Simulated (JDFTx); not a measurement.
System: ZnSe, space group F-43m (No. 216).

Structure:
```cif
data_structure
_symmetry_space_group_name_H-M 'P 1'
_symmetry_Int_Tables_number 1
_cell_length_a 4.0076
_cell_length_b 4.0076
_cell_length_c 4.0076
_cell_angle_alpha 60.000
_cell_angle_beta 60.000
_cell_angle_gamma 60.000
_cell_volume 45.51
loop_
_atom_site_label
_atom_site_type_symbol
_atom_site_fract_x
_atom_site_fract_y
_atom_site_fract_z
_atom_site_occupancy
Se1 Se 0.75000 0.75000 0.75000 1
Zn1 Zn 0.00000 0.00000 0.00000 1
```

Computed with JDFTx 1.7.0 (patched build): plane-wave DFT, no spin polarisation; energies at scaled volumes of the given cell, shape and fractions fixed, counted from the fit's minimum, third-order Birch-Murnaghan fit. Level: r2SCAN.

```json
{"setting": "k mesh", "value": "6×6×6"}
{"setting": "occupations", "value": "Fermi–Dirac"}
{"setting": "smearing width", "value": "0.05 eV"}
{"setting": "potentials", "value": "SG15 PBE 1.2"}
{"setting": "wave cutoff", "value": "1088 eV"}
{"setting": "density cutoff", "value": "8708 eV"}
```

Predict the energy against volume. The volume takes the values 21.39, 21.85, 22.30, 22.76, 24.12 Å³/atom.

A third-order Birch–Murnaghan fit gives V0 = 23.01 Å³/atom, B0 = 63.6 GPa and B′ = 4.3. The energy is 25.66 meV/atom at volume 21.39 Å³/atom and 9.82 meV/atom at 24.12 Å³/atom; the lowest computed point is at volume 22.76 Å³/atom (0.56 meV/atom).

| volume (Å³/atom) | energy (meV/atom) |
| --- | --- |
| 21.39 | 25.66 |
| 21.85 | 12.77 |
| 22.30 | 4.56 |
| 22.76 | 0.56 |
| 24.12 | 9.82 |

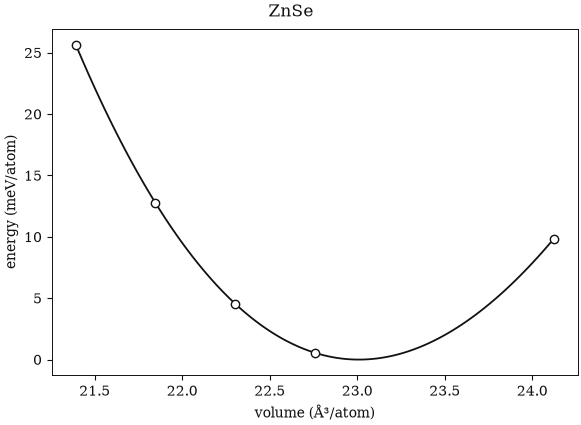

Note: metagga forces on grid.
